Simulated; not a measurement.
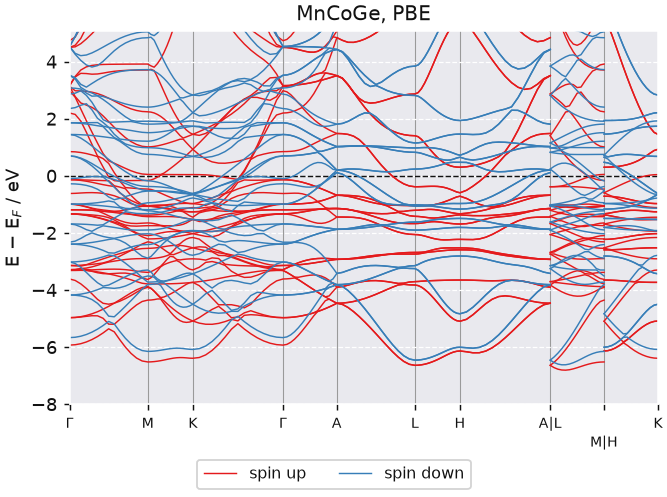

Band structure. Energies are counted from the Fermi level.

Which Bravais lattice do the labels of the path belong to?

A hexagonal (primitive) lattice: the path Γ–M–K–Γ–A–L–H–A|L–M|H–K runs through the special points of its Brillouin zone.

System: MnCoGe, space group P6_3/mmc, 6 atoms in the cell.

```cif
data_structure
_symmetry_space_group_name_H-M 'P6_3/mmc'
_symmetry_Int_Tables_number 194
_cell_length_a 4.0791
_cell_length_b 4.0791
_cell_length_c 5.1228
_cell_angle_alpha 90.000
_cell_angle_beta 90.000
_cell_angle_gamma 120.000
_cell_volume 73.82
loop_
_atom_site_label
_atom_site_type_symbol
_atom_site_symmetry_multiplicity
_atom_site_Wyckoff_symbol
_atom_site_fract_x
_atom_site_fract_y
_atom_site_fract_z
_atom_site_occupancy
Mn1 Mn 2 a 0.00000 0.00000 0.00000 1
Co1 Co 2 d 0.33333 0.66667 0.75000 1
Ge1 Ge 2 c 0.66667 0.33333 0.75000 1
```

Computed with an electronic-structure code: DFT PBE, scalar-relativistic, plane waves, PAW, spin-polarised, 12×12×8 k mesh, 420 eV cutoff.

Is there a gap at the Fermi level?

A metal: bands cross the Fermi level along this path.

Run time: the run behind this (6 atoms in its input, 2 SCF iterations) needed 2.3 min (wall time) on one thread of Intel Xeon Platinum 8488C (Sapphire Rapids), with a peak memory of 0.92 GiB. The host was shared, and the program was a development build.
